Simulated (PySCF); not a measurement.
# 1-pentyne: NMR shifts and electronic excitations at several levels of theory

Aim: compute the NMR shifts and electronic excitations of 1-pentyne (`C#CCCC`) at several levels, and see how far they spread and what each costs.

Programs: PySCF 2.14.0, with density-fitted response routines of our own. Each step states its level of theory. These are calculated values for one molecule in the gas phase, unless marked as measured. Atoms count from 0, in the outputs and in this text.

**What was measured.**

Pretsch, Buehlmann, Badertscher, Structure Determination of Organic Compounds, 4th ed. (2009) reports, for a solution: ¹³C shift of C2 against TMS 20.6 ppm; ¹³C shift of C3 against TMS 22.2 ppm; ¹³C shift of C4 against TMS 13.4 ppm; ¹H shift of H6, H7 against TMS 2.1 ppm; ¹H shift of H8, H9 against TMS 1.5 ppm; ¹H shift of H10, H11, H12 against TMS 0.97 ppm.

NIST CCCBDB Release 22 (SRD 101), experimental dipoles reports, for the gas: dipole moment 0.853 D.

The results are compared with them further down.

## 1. Starting geometry

13 atoms, charge 0, multiplicity 1; geometry from: MMFF94s. The atoms were then displaced at random by about 0.03 Å, so the start is not that level's minimum.

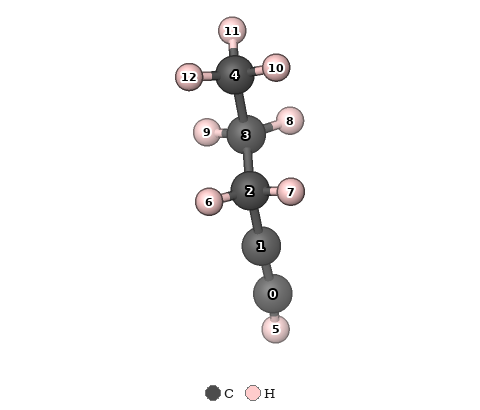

As it starts; carbon dark grey, hydrogen pink, atoms numbered.

## 2. Geometry optimisation at PBE0-D3(BJ)/def2-SVP

What the job is given:

```
{"job": {"xc": "PBE0", "basis": "def2-SVP", "d3": "d3bj", "grid": 1, "shake": 0.03, "kind": "geom"}, "charge": 0, "multiplicity": 1}
C      3.061160    -0.035850    -0.336410
C      1.809710    -0.221570    -0.416730
C      0.330460    -0.522810    -0.514120
C     -0.321770     0.423610     0.397370
C     -1.916510     0.086210     0.302600
H      4.029300     0.276240    -0.301560
H      0.081830    -0.427400    -1.526050
H      0.270490    -1.541000    -0.204560
H     -0.091150     0.341980     1.506420
H     -0.264590     1.453100     0.142590
H     -2.137750    -0.927950     0.685570
H     -2.452380     0.788300     1.003170
H     -2.368180     0.255020    -0.716080
```

On the command line:

```sh
OMP_NUM_THREADS=1 python probes_run.py task.json out
```

This one command runs all jobs of the session in turn.

Output:

```text
step   0  E = -194.86704476  max force = 0.151647
step   1  E = -194.89192242  max force = 0.059796
step   2  E = -194.90036386  max force = 0.015242
step   3  E = -194.90116382  max force = 0.003570
step   4  E = -194.90122065  max force = 0.000778
step   5  E = -194.90123163  max force = 0.000191
optimisation converged
```

Run time: 22 s. Hardware: 1 thread of Arm Neoverse V1, shared host; peak memory 0.44 GiB.

Along the way:

```tsv
step	energy from step 0 (eV)	largest force component (eV/Å)
0	0.0000	7.7980
1	-0.6770	3.0748
2	-0.9067	0.7838
3	-0.9284	0.1836
4	-0.9300	0.0400
5	-0.9303	0.0098
```

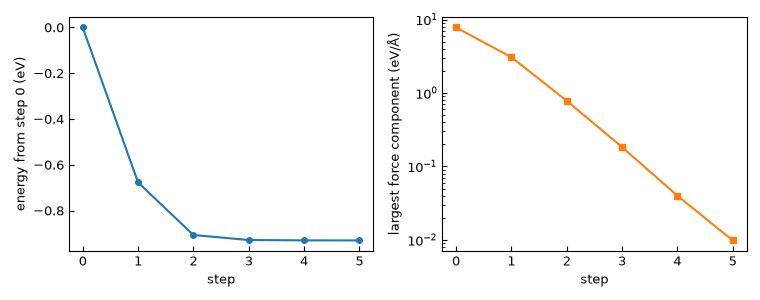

Energy and force, step by step.

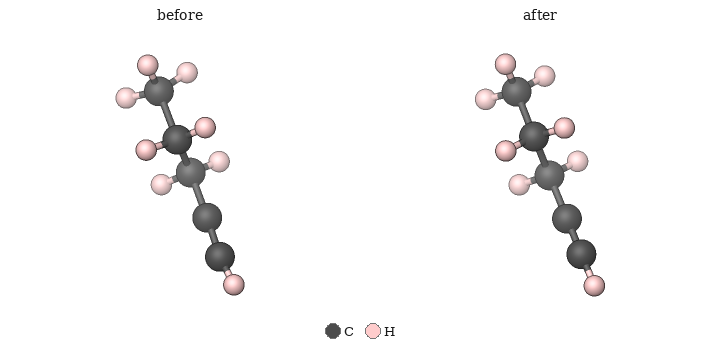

Before and after, at one scale.

Close pairs (by a distance rule), those that changed most:

```tsv
bond	before (Å)	after (Å)	change (Å)
C3–C4	1.633	1.519	-0.114
C2–C3	1.467	1.532	+0.065
C2–H6	1.046	1.105	+0.058
C0–C1	1.268	1.211	-0.056
C0–H5	1.018	1.074	+0.056
C1–C2	1.513	1.457	-0.056
C3–H9	1.062	1.102	+0.040
C2–H7	1.066	1.105	+0.039
```

The next job starts from the end point, and lists it.

```tsv
at the end point	value
point group (found at 0.08 Å tolerance)	Cs
rotational constants (GHz, main isotopes)	23.673, 2.221, 2.110
dipole moment (D)	0.83
```

## 3. Shielding tensors: PBE0/cc-pVDZ

What the job is given:

```
{"job": {"kind": "nmr", "xc": "PBE0", "basis": "cc-pVDZ", "pop": true}, "charge": 0, "multiplicity": 1}
C      3.017071     0.071786    -0.368433
C      1.837678    -0.198215    -0.424633
C      0.413068    -0.500428    -0.471262
C     -0.436389     0.408233     0.422363
C     -1.917307     0.081036     0.339931
H      4.063332     0.310524    -0.325812
H      0.063421    -0.424060    -1.516475
H      0.258846    -1.555132    -0.181342
H     -0.082975     0.316309     1.462402
H     -0.260399     1.457497     0.133826
H     -2.117007    -0.957870     0.648392
H     -2.510740     0.740327     0.990810
H     -2.297977     0.197871    -0.687557
```

Level: GIAO PBE0/cc-pVDZ NMR shielding, non-relativistic, gas phase.

Output:

```text
coarse grid: 10392 points
cycle   1  E = -194.9965108176  dE =  4.004e-01  |g| = 3.580e-01  |ddm| = 6.736e+00
cycle   2  E = -195.0035790534  dE = -7.068e-03  |g| = 3.301e-01  |ddm| = 1.425e+00
cycle   3  E = -195.0336797078  dE = -3.010e-02  |g| = 3.583e-02  |ddm| = 6.614e-01
cycle   4  E = -195.0338835901  dE = -2.039e-04  |g| = 2.254e-02  |ddm| = 8.070e-02
cycle   5  E = -195.0339863272  dE = -1.027e-04  |g| = 1.069e-02  |ddm| = 3.828e-02
cycle   6  E = -195.0340146914  dE = -2.836e-05  |g| = 1.772e-03  |ddm| = 1.564e-02
cycle   7  E = -195.0340155674  dE = -8.760e-07  |g| = 1.968e-04  |ddm| = 3.119e-03
final grid: 99016 points
cycle   8  E = -195.0426278029  dE = -2.182e-05  |g| = 6.829e-03  |ddm| = 5.704e-02
cycle   9  E = -195.0426250504  dE =  2.752e-06  |g| = 7.640e-03  |ddm| = 2.682e-02
cycle  10  E = -195.0426402220  dE = -1.517e-05  |g| = 1.590e-03  |ddm| = 1.390e-02
cycle  11  E = -195.0426408616  dE = -6.396e-07  |g| = 3.148e-04  |ddm| = 2.281e-03
cycle  12  E = -195.0426408859  dE = -2.427e-08  |g| = 7.208e-05  |ddm| = 5.238e-04
cycle  13  E = -195.0426408872  dE = -1.372e-09  |g| = 1.035e-05  |ddm| = 1.366e-04
cycle  14  E = -195.0426408872  dE = -2.598e-11  |g| = 3.114e-06  |ddm| = 2.249e-05
converged SCF energy = -195.0426408872

GIAO shielding tensors (ppm)
atom      isotropic    diamagn.    paramagn.     s11        s22        s33       span
  0 C      128.347     267.278    -138.931     64.630     65.015    255.396    190.766
  1 C      115.730     248.276    -132.546     23.205     28.758    295.228    272.023
  2 C      173.253     252.341     -79.088    155.723    171.084    192.951     37.228
  3 C      169.869     244.824     -74.955    156.074    169.431    184.101     28.026
  4 C      180.289     244.141     -63.852    170.431    173.949    196.487     26.056
  5 H       29.736      34.035      -4.300     24.862     24.912     39.433     14.571
  6 H       29.345      29.437      -0.092     24.352     29.654     34.030      9.678
  7 H       29.337      29.378      -0.041     24.368     29.595     34.048      9.681
  8 H       29.814      30.767      -0.953     25.326     29.654     34.461      9.135
  9 H       29.817      30.794      -0.977     25.309     29.693     34.449      9.140
 10 H       30.561      29.088       1.473     26.721     28.729     36.232      9.511
 11 H       30.223      27.775       2.448     26.034     27.620     37.015     10.981
 12 H       30.558      29.115       1.443     26.720     28.721     36.232      9.512
```

Run time: 7.7 s. Hardware: 1 thread of Arm Neoverse V1, shared host; peak memory 0.52 GiB.

The references, computed at this level on geometries of the same kind, shield at (ppm): ¹H TMS 31.29, ¹³C TMS 196.8. Their shielding less the atom's gives the shift. The references are single molecules in the gas phase. Atoms listed in one row are averaged.

```tsv
atoms	environment	σ (ppm)	δ (ppm)	measured
C1	alkyne carbon	115.7	81.0	–
C0	terminal alkyne carbon	128.3	68.4	–
C3	sp3 CH2	169.9	26.9	22.2
C2	propargylic sp3 CH2	173.3	23.5	20.6
C4	methyl carbon	180.3	16.5	13.4
H6, H7	hydrogen on a propargylic sp3 CH2	29.34	1.95	2.10
H5	hydrogen on a terminal alkyne carbon	29.74	1.55	–
H8, H9	hydrogen on an sp3 CH2	29.82	1.47	1.50
H10, H11, H12	hydrogen on a methyl carbon	30.45	0.84	0.97
```

Sources of the measured values: solution, not stated per compound (mostly CDCl3 or CCl4); Pretsch, Buehlmann, Badertscher, Structure Determination of Organic Compounds, 4th ed. (2009), against TMS.

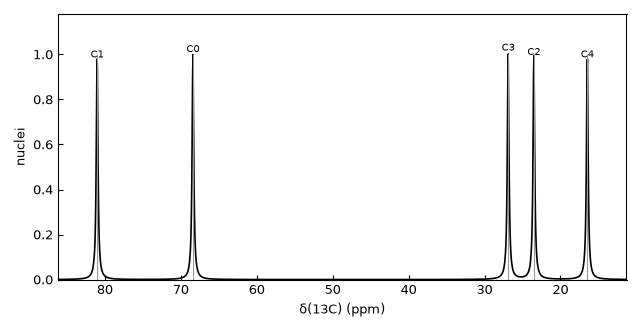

¹³C lines at the computed shifts, without couplings. Lines are broadened to a width of 0.26 ppm (Lorentzian).

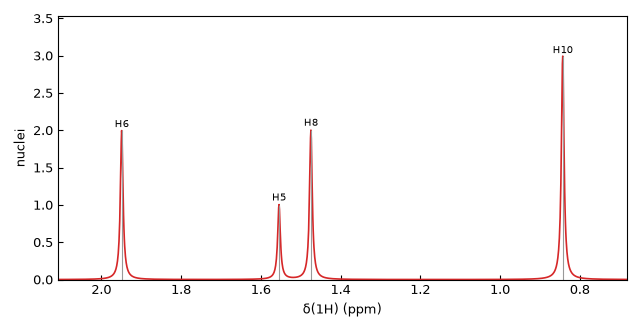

¹H lines at the computed shifts, without couplings. Lines are broadened to a width of 0.01 ppm (Lorentzian).

The run also stored atomic charges by several schemes (e):

```tsv
atoms	Mulliken	IAO	Hirshfeld	ESP fit
C0	-0.45	-0.26	-0.14	-0.48
C1	0.32	-0.02	-0.04	-0.01
C2	-0.05	-0.27	-0.04	-0.03
C3	-0.11	-0.23	-0.05	0.16
C4	-0.08	-0.41	-0.11	-0.37
```

Hirshfeld charges:

C0 -0.14; C1 -0.04; C2 -0.04; C3 -0.05; C4 -0.11; H5 0.09; H6 0.05; H7 0.05; H8 0.04; H9 0.04; H10 0.04; H11 0.04; H12 0.04

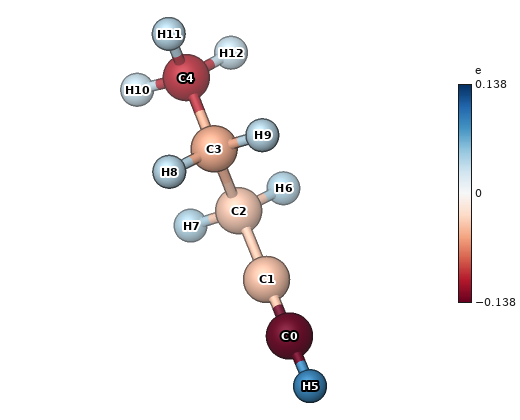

Hirshfeld charges, as colours on the atoms.

Mayer bond orders: C0–C1 2.50, C1–C2 1.14, C2–C3 1.05, C3–C4 1.10.

## 4. NMR shieldings: PBE0/cc-pVTZ

The job, as its differences from that of step 3:

```diff
@@ -1,2 +1,2 @@
-{"job": {"kind": "nmr", "xc": "PBE0", "basis": "cc-pVDZ", "pop": true}, "charge": 0, "multiplicity": 1}
+{"job": {"kind": "nmr", "xc": "PBE0", "basis": "cc-pVTZ", "pop": true}, "charge": 0, "multiplicity": 1}
 C      3.017071     0.071786    -0.368433
```

With the program's defaults for keys left out, this is: GIAO PBE0/cc-pVTZ NMR shielding, non-relativistic, gas phase.

Output:

```text
coarse grid: 10392 points
cycle   1  E = -195.0631955853  dE =  3.577e-01  |g| = 4.089e-01  |ddm| = 7.258e+00
cycle   2  E = -195.0674837212  dE = -4.288e-03  |g| = 3.910e-01  |ddm| = 1.453e+00
cycle   3  E = -195.1072736310  dE = -3.979e-02  |g| = 3.497e-02  |ddm| = 7.556e-01
cycle   4  E = -195.1074635023  dE = -1.899e-04  |g| = 2.037e-02  |ddm| = 7.733e-02
cycle   5  E = -195.1075556745  dE = -9.217e-05  |g| = 6.884e-03  |ddm| = 3.542e-02
cycle   6  E = -195.1075641574  dE = -8.483e-06  |g| = 3.376e-03  |ddm| = 1.128e-02
cycle   7  E = -195.1075670363  dE = -2.879e-06  |g| = 2.522e-04  |ddm| = 4.726e-03
final grid: 99016 points
cycle   8  E = -195.0997247164  dE = -7.190e-05  |g| = 6.855e-03  |ddm| = 1.388e-01
cycle   9  E = -195.0997221956  dE =  2.521e-06  |g| = 7.452e-03  |ddm| = 2.598e-02
cycle  10  E = -195.0997359465  dE = -1.375e-05  |g| = 1.374e-03  |ddm| = 1.334e-02
cycle  11  E = -195.0997363583  dE = -4.118e-07  |g| = 5.305e-04  |ddm| = 2.239e-03
cycle  12  E = -195.0997364218  dE = -6.352e-08  |g| = 1.453e-04  |ddm| = 7.371e-04
cycle  13  E = -195.0997364271  dE = -5.297e-09  |g| = 1.769e-05  |ddm| = 2.447e-04
cycle  14  E = -195.0997364272  dE = -7.134e-11  |g| = 3.129e-06  |ddm| = 3.463e-05
converged SCF energy = -195.0997364272

GIAO shielding tensors (ppm)
atom      isotropic    diamagn.    paramagn.     s11        s22        s33       span
  0 C      116.138     259.736    -143.598     47.242     47.705    253.467    206.224
  1 C      100.607     260.800    -160.193      0.295      5.996    295.529    295.234
  2 C      163.942     241.595     -77.653    146.761    161.326    183.738     36.977
  3 C      160.481     241.780     -81.299    147.291    159.689    174.462     27.172
  4 C      171.417     242.358     -70.941    160.938    164.277    189.037     28.098
  5 H       29.708      30.498      -0.790     24.752     24.791     39.581     14.830
  6 H       29.210      29.428      -0.218     24.128     29.617     33.886      9.758
  7 H       29.202      29.398      -0.196     24.144     29.557     33.904      9.760
  8 H       29.706      30.296      -0.590     25.127     29.660     34.332      9.205
  9 H       29.710      30.308      -0.597     25.110     29.700     34.321      9.210
 10 H       30.525      29.243       1.282     26.639     28.666     36.269      9.630
 11 H       30.150      28.719       1.431     25.878     27.475     37.099     11.221
 12 H       30.522      29.256       1.266     26.639     28.658     36.269      9.631
```

Run time: 26 s. Hardware: 1 thread of Arm Neoverse V1, shared host; peak memory 1 GiB.

In short: δ C1 86.7, C0 71.2, C3 26.8, C2 23.4, H6 2.09, H5 1.58 ppm (means over like atoms).

## 5. NMR shieldings: PBE0/aug-cc-pVDZ

The job, as its differences from that of step 4:

```diff
@@ -1,2 +1,2 @@
-{"job": {"kind": "nmr", "xc": "PBE0", "basis": "cc-pVTZ", "pop": true}, "charge": 0, "multiplicity": 1}
+{"job": {"kind": "nmr", "xc": "PBE0", "basis": "aug-cc-pVDZ", "pop": true}, "charge": 0, "multiplicity": 1}
 C      3.017071     0.071786    -0.368433
```

Method: GIAO PBE0/aug-cc-pVDZ NMR shielding, non-relativistic, gas phase.

Output:

```text
coarse grid: 10392 points
cycle   1  E = -195.0045265543  dE =  3.894e-01  |g| = 3.663e-01  |ddm| = 1.389e+01
cycle   2  E = -195.0083325972  dE = -3.806e-03  |g| = 3.532e-01  |ddm| = 2.368e+00
cycle   3  E = -195.0435128362  dE = -3.518e-02  |g| = 3.005e-02  |ddm| = 1.083e+00
cycle   4  E = -195.0436745520  dE = -1.617e-04  |g| = 1.657e-02  |ddm| = 1.072e-01
cycle   5  E = -195.0437407687  dE = -6.622e-05  |g| = 5.659e-03  |ddm| = 5.131e-02
cycle   6  E = -195.0437465746  dE = -5.806e-06  |g| = 2.865e-03  |ddm| = 1.680e-02
final grid: 99016 points
cycle   7  E = -195.0523834013  dE = -1.523e-05  |g| = 1.020e-02  |ddm| = 2.266e-01
cycle   8  E = -195.0523203268  dE =  6.307e-05  |g| = 1.858e-02  |ddm| = 5.615e-02
cycle   9  E = -195.0524090747  dE = -8.875e-05  |g| = 3.246e-03  |ddm| = 3.975e-02
cycle  10  E = -195.0524117340  dE = -2.659e-06  |g| = 2.281e-04  |ddm| = 8.266e-03
cycle  11  E = -195.0524117467  dE = -1.276e-08  |g| = 8.000e-05  |ddm| = 9.675e-04
cycle  12  E = -195.0524117486  dE = -1.823e-09  |g| = 1.281e-05  |ddm| = 3.607e-04
cycle  13  E = -195.0524117486  dE = -4.115e-11  |g| = 2.274e-06  |ddm| = 5.291e-05
converged SCF energy = -195.0524117486

GIAO shielding tensors (ppm)
atom      isotropic    diamagn.    paramagn.     s11        s22        s33       span
  0 C      130.007     249.904    -119.897     66.831     68.011    255.179    188.348
  1 C      113.936     267.767    -153.831     20.086     26.573    295.148    275.062
  2 C      171.724     219.526     -47.802    154.787    168.936    191.448     36.661
  3 C      168.017     207.066     -39.049    153.942    167.227    182.883     28.941
  4 C      179.673     209.347     -29.673    170.184    172.799    196.037     25.853
  5 H       29.703      32.148      -2.445     24.767     24.838     39.503     14.736
  6 H       29.263      24.276       4.988     24.273     29.667     33.850      9.578
  7 H       29.257      24.325       4.932     24.291     29.609     33.870      9.580
  8 H       29.758      27.308       2.450     25.262     29.710     34.303      9.041
  9 H       29.762      27.308       2.455     25.246     29.751     34.290      9.044
 10 H       30.552      26.192       4.361     26.723     28.708     36.226      9.503
 11 H       30.184      27.345       2.839     25.943     27.592     37.016     11.072
 12 H       30.552      26.181       4.371     26.726     28.701     36.229      9.503
```

Wall time 16 s (1 thread of Arm Neoverse V1, shared host); peak memory 0.81 GiB.

This run: δ C1 81.2, C0 65.1, C3 27.1, C2 23.4, H6 2.14, H5 1.69 ppm (means over like atoms).

[end of part 1 of 3]
